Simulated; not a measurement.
## WP2: single-point calculation

- system: WP2 (Cmc2₁, 6 atoms in the cell)
- method: DFT PBE, scalar-relativistic, plane waves, PAW, no spin polarisation

The structure derives from an entry of the Crystallography Open Database. Figures and captions count atoms from 1; the log counts them from 0 in places.

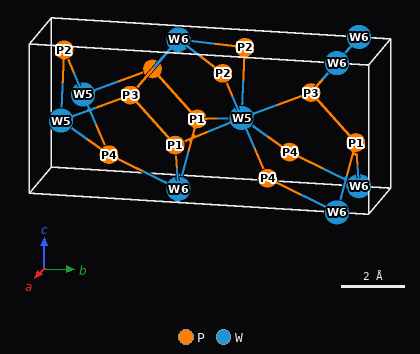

The input geometry (ball-and-stick view of the cell 2 times as large as that of the calculation, set on its symmetry axes, seen slightly off an axis; atoms are numbered from 1 in the order of the input). An atom can appear more than once, as a periodic image.

## Key numbers

```tsv
quantity	value
outcome	converged
space group (tolerance 0.01 Å)	Cmc2₁ (36)
electrons treated	48
free energy	−23794.7642 eV
Fermi energy	15.471 eV
gap on the k-point mesh	none (metallic)
pressure	3.67 GPa
largest force (length of the vector)	0.122 eV/Å
hardware	4 threads of Arm Neoverse V2, 24 GiB of memory available, shared host
wall time	5.1 s (CPU time 20 s)
peak memory	0.47 GiB
```

## Notes

Spin–orbit coupling is left out, which matters for W.

## The input
```yaml
crystal:
  lattice:
    - [1.5824498126, -5.579949339, 0.0]
    - [1.5824498126, 5.579949339, 0.0]
    - [0.0, 0.0, 4.9731994108]
  atoms:
    - { symbol: P, position: [0.5701, 0.4299, 0.3833] }
    - { symbol: P, position: [0.4299, 0.5701, 0.8833] }
    - { symbol: P, position: [0.702, 0.298, 0.6997] }
    - { symbol: P, position: [0.298, 0.702, 0.1997] }
    - { symbol: W, position: [0.90686, 0.09314, 0.5] }
    - { symbol: W, position: [0.09314, 0.90686, 0.0] }
basis:
  ecutwfc: 420
  ecutrho_ratio: 4
kpoints:
  mp_grid: { grid: [8, 8, 6] }
hamiltonian:
  xc: pbe
scf:
  occupations: { method: gaussian, width: 0.05 }
output:
  forces: true
  stress: true
  eigenvalues: true
```

Run as:
```bash
dft run input.yaml --threads 4 --pin off --max-ram 8192MiB --backend cpu --events-out ev --progress --plain --runs-dir out
```

## What the program printed
```
Engine: dft, aarch64-unknown-linux-gnu
Pseudopotentials: kind: paw
Pseudopotential: P, paw, valence charge 5, recommended cutoff 420 eV (normal), P.paw
Pseudopotential: W, paw, valence charge 14, recommended cutoff 420 eV (normal), W.paw
Functional definition: PBE
  parameter kappa = 0.804
  parameter beta = 0.06672455060314922
  exchange = pbe_x(kappa = kappa, mu = beta*pi^2/3)
  correlation = pbe_c(beta = beta)
Crystal: 6 atoms, lattice volume = 87.827 Å³
Basis set: ecut = 420 eV, 1735 PW (Γ), exchange–correlation on 80×80×72 points (8 copies of the dense FFT grid, shifted against one another)
Bands: 30, of which v1, the nominal top of the filled ones, is band 24 counted from 1 (23 counted from 0)
Symmetry: 4 space group operations
Space group: Cmc21 (ITA 36), of the structure as read, at distance tolerance 4.4e-5 Å
k-points: 84 of 384 (time reversal used)
Non-local potential: P, projectors of the file, l = 0: 2, l = 1: 2, l = 2: 2
Non-local potential: W, projectors of the file, l = 0: 3, l = 1: 2, l = 2: 2, l = 3: 1
PAW form: soft (Blöchl's): semilocal exchange-correlation on the pseudo side does not see the compensation charge
PAW one-centre angular grid: P, 110 points (default); XC on 64 Gauss nodes
PAW one-centre angular grid: W, 590 points (default); XC on 64 Gauss nodes
Initial density: superposition of atomic densities (neutral atoms: chi_scale 0, normalization atom), corrected by the library's trained network
Initial wavefunctions: pseudopotential atomic-orbital guess
Functional: x = pbe(κ = 0.804, μ = 0.2195149727645171), c = pbe(β = 0.06672455060314922)
SCF iter   1: F=—  HF=-23794.764399 eV  |F-HF|=—  |Δ(HF+E_count)|=         —  Δρ=6.52e-3  dr2=2.74e-2  ethr=1.77e-3  ⟨swp⟩=6.4  Hψ=12536  notcnv=0
preconditioner: auto → Kerker (q_TF=auto, 2.467 Å⁻¹)  [metal: Δε(μ)=0.010 eV  Ē_g=8.005 eV  σ=0.050 eV  W_gap=0.11  n_scr=22 (ndim 8)  ℏωp=22.4 eV  f_vac=0.000  D(μ)=1.41/eV (n_scr^D=8)]
SCF iter   2: F=—  HF=-23794.763517 eV  |F-HF|=—  |Δ(HF+E_count)|=   8.82e-4  Δρ=3.46e-3  dr2=6.24e-3  ethr=5.70e-5  ⟨swp⟩=1.9  Hψ=3405  notcnv=0  defer=5
SCF iter   3: F=—  HF=-23794.764200 eV  |F-HF|=—  |Δ(HF+E_count)|=   6.83e-4  Δρ=8.54e-4  dr2=5.50e-4  ethr=1.30e-5  ⟨swp⟩=2.6  Hψ=3678  notcnv=0  defer=5
SCF iter   4: F=—  HF=-23794.764195 eV  |F-HF|=—  |Δ(HF+E_count)|=   4.98e-6  Δρ=1.62e-4  dr2=2.53e-5  ethr=1.14e-6  ⟨swp⟩=2.1  Hψ=3416  notcnv=0  defer=5
SCF iter   5: F=—  HF=-23794.764198 eV  |F-HF|=—  |Δ(HF+E_count)|=   2.62e-6  Δρ=3.82e-5  dr2=1.38e-6  ethr=5.27e-8  ⟨swp⟩=2.3  Hψ=3705  notcnv=0  defer=5
SCF iter   6: F=-23794.764198 eV  HF=-23794.764198 eV  |F-HF|=1.54e-9  |Δ(HF+E_count)|=   1.29e-7  Δρ=7.35e-6  dr2=5.22e-8  ethr=2.08e-10  ⟨swp⟩=8.2  Hψ=12738  notcnv=0
SCF 1 converged in 6 iterations: F = -23794.764198 eV  dr2 = 5.22e-8
  greatest PAW one-centre occupation: 1.000 electrons in one spin orbital (limit 2), on the W atom at site 5 (counted from 0), in its partial waves of l = 0
```

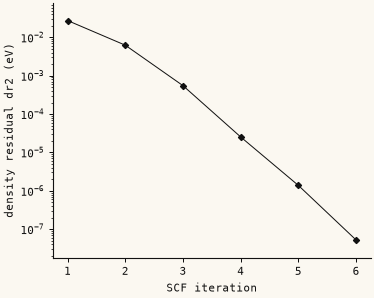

Convergence of the self-consistent field: density residual dr2 against the SCF iteration. The residual falls at every step.

```
SCF converged after 6 iterations
Free energy (F): -23794.764198 eV
Harris-Foulkes:  -23794.764198 eV  (|F-HF|=1.54e-9)
Internal energy: -23794.762438 eV  (E = F + TS)
E sigma→0 (E₀):  -23794.763318 eV
Entropy (-TS):   -0.001760 eV (-0.293 meV/atom)
Fermi energy:    15.471087 eV
--- Per-component energies (eV) ---
  E_band       = -196.782418
  E_kinetic    = 1198.270201
  E_local      = -2105.289412  (includes V_loc(G=0)·N_el)
  E_nonlocal   = 135.077626
  E_hartree    = 793.322642
  E_xc         = -786.801916
  E_vxc        = -730.155111  (∫ρ·V_xc dr)
  E_paw        = -19403.030902  (= ΣΔE_a)
  E_vpaw       = -281.333640  (= ΣTr[D̂ρ^β])
  E_aug_tail   = -0.000098  (compensation charges beyond the density's cutoff)
  E_ewald      = -3626.310579
  E_smearing   = -0.001760  (= −TS)
  E_closure    = -0.000000  (closes the sum)
  Σ components = -23794.764198   (vs F -23794.764198, Δ=0.00e0)
--- Forces (eV/Å), atoms counted from 1 ---
  atom   1  P      0.00000000     0.03493554    -0.05007541
  atom   2  P      0.00000000    -0.03493554    -0.05007541
  atom   3  P      0.00000000    -0.10629226     0.06081741
  atom   4  P      0.00000000     0.10629226     0.06081741
  atom   5  W      0.00000000     0.01735411    -0.01073613
  atom   6  W      0.00000000    -0.01735411    -0.01073613
  max |Σ_I F_I| component: 1.17e-5 eV/Å
--- Stress (GPa, compression-positive) ---
        3.787818       0.000000       0.000000
        0.000000       3.573463       0.000000
        0.000000       0.000000       3.643946
  P = ⅓ Tr σ = 3.6684 GPa (36.684 kbar)
--- Band table (eV; the first three rows and the last of 84) ---
  k-point 0: bands = ["-58.5291", "-58.5226", "-22.8857", "-22.8677", "-22.8650", "-22.8172", "-22.7542", "-22.7415", "0.1636", "2.9160", "5.1056", "5.8136", "8.0127", "8.9411", "10.0295", "10.6486", "11.3761", "12.8546", "12.9245", "12.9519", "13.3400", "13.9403", "14.2886", "14.5689", "15.7769", "16.7936", "16.8307", "17.4722", "18.3088", "19.5834"]
  k-point 1: bands = ["-58.5286", "-58.5231", "-22.8845", "-22.8689", "-22.8637", "-22.8232", "-22.7509", "-22.7407", "0.3316", "2.8181", "5.1399", "5.3190", "8.3353", "9.0784", "9.1282", "11.4128", "11.7266", "12.4819", "12.6912", "13.0380", "13.8910", "13.9824", "14.2426", "14.8970", "15.9174", "16.8307", "16.9124", "17.7570", "18.1526", "19.3436"]
  k-point 2: bands = ["-58.5275", "-58.5242", "-22.8812", "-22.8722", "-22.8591", "-22.8364", "-22.7448", "-22.7396", "0.8166", "2.3399", "4.9587", "5.1798", "7.9264", "8.1126", "10.4551", "11.8607", "12.1696", "12.2567", "12.3096", "13.0827", "14.1266", "14.2729", "14.6819", "15.3435", "16.2084", "16.6877", "17.1785", "17.7906", "18.4184", "19.3196"]
  k-point 83: bands = ["-58.5259", "-58.5259", "-22.8767", "-22.8767", "-22.8540", "-22.8540", "-22.7364", "-22.7364", "2.1189", "2.1189", "3.5957", "3.5957", "9.7556", "9.7556", "11.0223", "11.0223", "12.3306", "12.3306", "12.4310", "12.4310", "13.7237", "13.7237", "14.3443", "14.3443", "16.5060", "16.5060", "18.2378", "18.2378", "18.5249", "18.5249"]
```

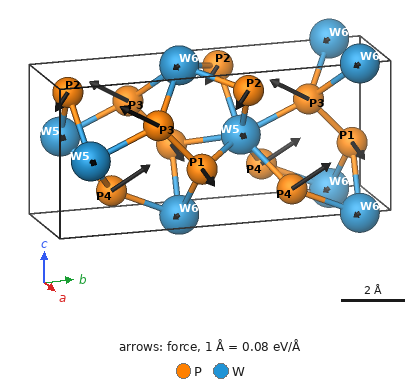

Forces on the atoms as black arrows (ball-and-stick view of the cell 2 times as large as that of the calculation, set on its symmetry axes, seen slightly off an axis; atoms are numbered from 1 in the order of the input). The largest act on P3, P4 (0.12 eV/Å); P1, P2 (0.06 eV/Å). The geometry is not a stationary point of this energy.

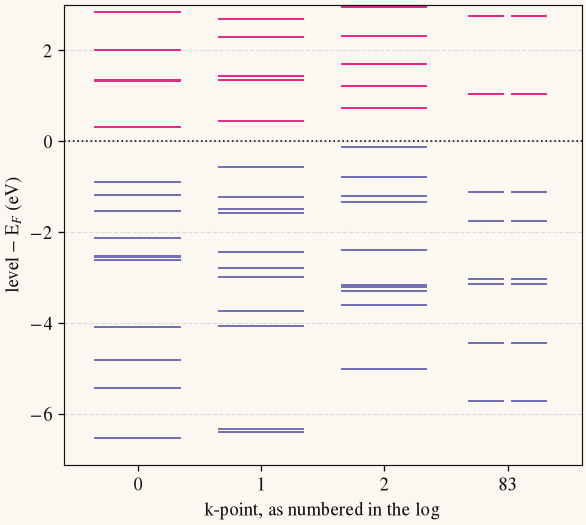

Kohn–Sham levels near the Fermi level (dotted) at the few k-points that the log prints; levels within 0.02 eV of each other stand side by side. The system is metallic on the full mesh.
